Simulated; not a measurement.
# Bands by layer and vacuum level of monolayer T-PtSe2, strain +3 %, part 3 of 3

Aim: the bands that angle-resolved photoemission would see on monolayer T-PtSe2, strain +3 %, and the vacuum level. Spin–orbit coupling is left out of the bands unless a step names it.

DFT, PBEsol, plane-wave PAW, scalar-relativistic; PAW set soft_1.

So far, gap on the k-mesh (eV): step 3 (relaxation) 1.49.

The database entry behind the starting cell has ideal inner coordinates that were not refined, so it need not match the best structure at ambient conditions.

## 4. Layer-resolved bands, DOS and potential (continued)

The intensity has structure finer than the step of the table below, so its rows give means over 2 eV, whole bins alone (the curve runs from -16.0 to 1.40 eV). Peaks (eV: height): Se K-beta valence -1.1: 100.0; Se K-beta valence, E along x -4.7: 95.6; Se K-beta valence, E along y -4.7: 95.6; Se K-beta valence, E along z -0.8: 128; Se L3-N1 -12.6: 99.8.

Shapes are the site's partial DOS without matrix elements, which overweights lines from ligand s bands. Table of intensity by emission energy less the core level's binding energy, zero at the valence-band maximum; means over each step; values in % of the unpolarised maximum:

```csv
emission energy less the core level's binding energy (eV),Se K-beta valence,"Se K-beta valence, E along x","Se K-beta valence, E along y","Se K-beta valence, E along z",Se L3-N1,Pt L-beta5
-14,4.06,3.65,3.65,4.89,37.5,10.3
-12,5.33,5.14,5.14,5.70,61.1,14.6
-10,7.65,8.03,8.03,6.89,6.32,20.7
-8,17.9,19.8,19.8,14.2,2.14,36.1
-6,59.1,66.3,66.3,44.8,3.49,67.4
-4,89.0,91.4,91.4,84.1,5.58,95.8
-2,91.7,86.9,86.9,101,3.54,88.7
0,73.4,60.0,60.0,100,1.10,55.2
```

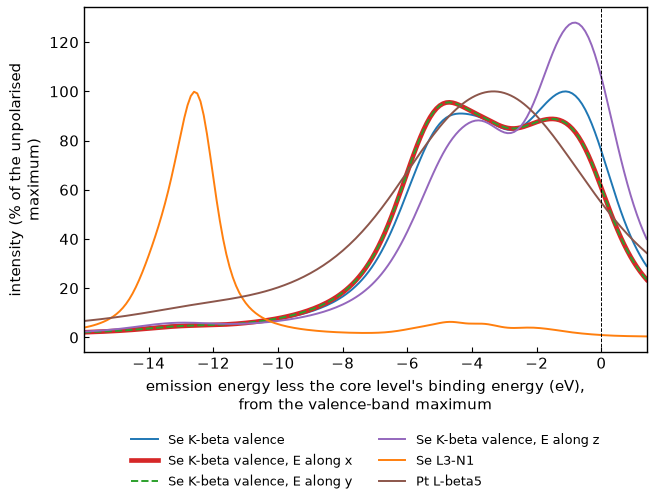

Intensity against emission energy less the core level's binding energy.

Window up to 7.2 eV. Shell moments, by row:

```csv
element,shell,occupied states an atom,centre of occupied part (eV),rms width of occupied part (eV),centre up to the window's top (eV),rms width up to the window's top (eV)
Se,4s,1.888,-11.87,2.79,-11.13,4.299
Se,4p,4.244,-2.882,2.182,-1.376,3.169
Pt,6s,0.7843,-7.374,4.47,-0.3625,7.155
Pt,6p*,0.2378,-2.917,2.417,5.685,2.215
Pt,5d,8.702,-3.575,2.077,-2.889,2.693
```

Shapes are the site's partial DOS without matrix elements, which overweights lines from ligand s bands. Emission peaks, by row:

```csv
line,energy (eV),height (%)
Se K-beta valence,-4.375,91.01
Se K-beta valence,-1.125,100
"Se K-beta valence, E along x",-4.724,95.56
"Se K-beta valence, E along x",-1.524,88.82
"Se K-beta valence, E along y",-4.724,95.56
"Se K-beta valence, E along y",-1.524,88.82
"Se K-beta valence, E along z",-3.825,88.22
"Se K-beta valence, E along z",-0.8245,128
Se L3-N1,-12.57,100
Se L3-N1,-4.675,6.333
Pt L-beta5,-3.325,100
```

Table of broadened DOS, unweighted empty DOS by E, zero at the valence-band maximum; read off at these points:

```csv
E (eV),"broadened DOS, unweighted empty DOS (states/eV/cell)"
0.00,0
0.50,0.00518
1.00,0.429
1.50,2.50
1.85,3.42
2.00,3.27
2.50,1.65
3.00,0.150
3.50,6.4e-4
4.00,0.0218
4.50,0.596
5.00,1.40
5.50,2.22
5.85,2.88
6.00,2.81
6.50,2.63
```

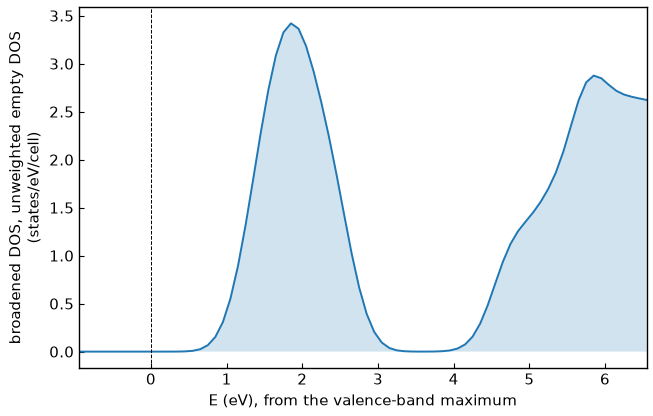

Broadened DOS, unweighted empty DOS against E.

Recipe: projected DOS times atomic cross section and asymmetry factor (linear light, 10° from the polarisation), occupied states only, Fermi edge at 300 K, a Lorentzian width of 0.1 eV growing by 0 eV per eV of binding energy, and a resolution of 0.45 eV. Each atom is damped by exp[−depth/(λ cos θ)], θ = 0° from the normal, λ from the universal curve. Curves are cut 10 eV under the photon energy, above any shell that the free atom's threshold puts out of reach, or at the lower edge of the window: 11.2 eV at 21.2 eV, 16 eV at 40.8 eV, 16 eV at 1486.7 eV and 16 eV at 9251.7 eV. A star in tables and legends marks shells that hold the states left over by the projection (0.9 % of the filled ones), a stand-in for orbitals that the files don't project on. Matrix elements of the solid and inelastic losses aren't modelled, nor non-dipole terms, which matter above 3 keV.

Share of each shell in the spectrum's area (%), by photon energy:

```csv
shell,21.2 eV,40.8 eV,1486.7 eV,9251.7 eV
Se 4s,0.0,1.8,16.8,34.0
Se 4p,61.0,6.3,21.0,10.3
Pt 6s,0.1,0.0,0.8,3.1
Pt 5d,38.8,91.8,61.3,52.5
```

Cross sections used, in Mb an electron:

```csv
shell,21.2 eV,40.8 eV,1486.7 eV,9251.7 eV
Se 4s,-,0.075,0.0011,2.4e-5
Se 4p,2.0,0.14,6.9e-4,4.9e-6
Pt 6s,0.067,0.012,2.6e-4,1.1e-5
Pt 5d,3.6,3.1,0.0022,2.2e-5
```

Regions along c: top from 10.5 to 14.0 Å, middle from 8.2 to 9.4 Å.

States with weight above 0.08 nearest the zero at K of the zone, within the window kept, -6.2 to 5.2 eV (levels that the program groups as degenerate share a row):

```csv
E (eV),"weight, total","weight, top","weight, middle"
-5.57,1.00,0.04,0.32
-5.00,2.00,0.08,0.79
-3.54,2.00,0.17,1.30
-2.70,1.00,0.01,0.58
-2.15,1.00,0.10,0.08
-1.20,2.00,0.18,1.13
1.68,2.00,0.25,0.74
```

States with weight above 0.08 nearest the zero at Γ of the zone, within the window kept, -6.2 to 5.2 eV (levels that the program groups as degenerate share a row):

```csv
E (eV),"weight, total","weight, top","weight, middle"
-5.46,2.00,0.03,1.25
-4.96,1.00,0.14,0.45
-2.98,2.00,0.01,1.37
-1.16,1.00,0.10,0.28
-0.60,1.00,0.22,0.30
-0.37,2.00,0.14,0.26
2.75,2.00,0.16,0.72
4.33,1.00,0.28,0.16
5.04,1.00,0.17,0.19
```

States with weight above 0.08 nearest the zero at M of the zone, within the window kept, -6.2 to 5.2 eV (levels that the program groups as degenerate share a row):

```csv
E (eV),"weight, total","weight, top","weight, middle"
-3.90,1.00,0.08,0.51
-3.82,1.00,0.12,0.22
-2.60,1.00,0.00,0.85
-2.53,1.00,0.01,0.71
-2.35,1.00,0.05,0.24
-2.06,1.00,0.07,0.51
-1.29,1.00,0.20,0.22
2.07,1.00,0.12,0.49
2.60,1.00,0.09,0.29
4.62,1.00,0.17,0.26
```

The largest force component on a free atom is 0.078 eV/Å. The relaxation held a dispersion term that this run leaves out, so the two needn't agree; the term doesn't enter the levels.

## 5. Summary of results

| Item | Value |
| --- | --- |
| ionisation potential | 5.62 eV |
| electron affinity (Kohn–Sham) | 4.51 eV |

**Reading.** The valence top of monolayer T-PtSe2, strain +3 % lies 5.62 eV below the vacuum and the lowest empty level 4.51 eV. The gap on the path is indirect, from a point between K and Γ to a point between Γ and M. At 21.2 eV the valence spectrum has its highest listed peaks within 10.8 eV at 0.5 eV (Se 4p), 1.3 eV (Se 4p), 2.4 eV (Pt 5d), 3.6 eV (Se 4p) and 4.9 eV (Se 4p). At 1486.7 eV the valence spectrum has its highest listed peaks within 13 eV at 1.4 eV (Pt 5d), 2.5 eV (Pt 5d), 3.6 eV (Pt 5d), 4.9 eV (Pt 5d) and 12.5 eV (Se 4s). The shell named is the one with most of the intensity, cross sections included, not always the one with most states there. In the main run, from 1486.7 eV towards hard X-rays the Se 4s share grows by 17 points, as its cross section falls more slowly with photon energy than those of the shells it gains on. The strain counts from the parent's lattice, not from this functional's own. Where the k-mesh misses a band edge that the path finds, ionisation potential and affinity are moved to the path's edges (step: bands). Spin–orbit coupling is left out, which matters for the heavy atoms here. The affinity uses the Kohn–Sham gap, which is too small, so the true affinity is lower and the true ionisation potential usually higher.

Run times and hardware (PtSe2, 3 atoms, cutoff 420 eV), all on 4 threads of Intel Xeon Platinum 8375C at 2.90GHz (Ice Lake), shared host:

| run | level | k-mesh | dense mesh | wall time |
| --- | --- | --- | --- | --- |
| SCF and DOS | PBEsol | 12×12×6 | 12×12×8 | 4.1 s |
| relaxation of atoms | PBEsol+D3(BJ) | 6×6×1 | – | 2.1 s |
| SCF, states at listed k-points and DOS | PBEsol | 12×12×1 | – | 4 s |

[Logs are printed without paths, hosts, clocks, repeated set-up lines and the standing remarks that a program may print on its own settings, such as how far it seeks lower states.]

[Hosts, paths, dates, database ids (printed as entryN), source tags and the programs' standing remarks are cut or masked in the printed files.]

[Maps of the electrostatic potential energy from the program leave out the sawtooth potential of an applied field or a dipole correction, so their vacuum need not be flat; work functions include it.]
